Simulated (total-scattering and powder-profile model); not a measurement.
# Preferred orientation in the powder pattern of Ba₂Cu₃Br₂O₄

Ba₂Cu₃Br₂O₄ (space group I4/mmm, No. 139); a = 5.540 Å and c = 14.559 Å. The lines were simulated for Cu Kα₁ and Kα₂ radiation, once for crystallites that point in all directions alike and once for a sample with a preferred orientation. Lines that stand closer than their width are drawn as one, and each pattern is scaled to its own strongest.

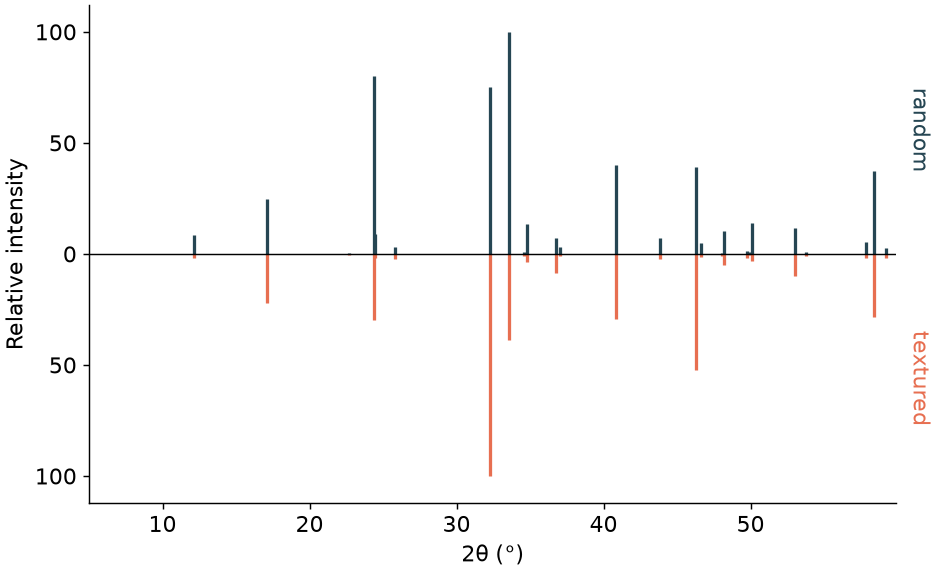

(114) at 33.6° changes most, from 100 % to 39 % of the strongest peak. The texture follows the March–Dollase function with parameter 1.5, over 1: crystallites lie mostly with (001) planes standing on the sample's surface, as needles do, and reflections of planes near to (001) lose. All lines stay in place. Only the intensities mislead, for instance when they are used to find atomic positions or phase fractions.
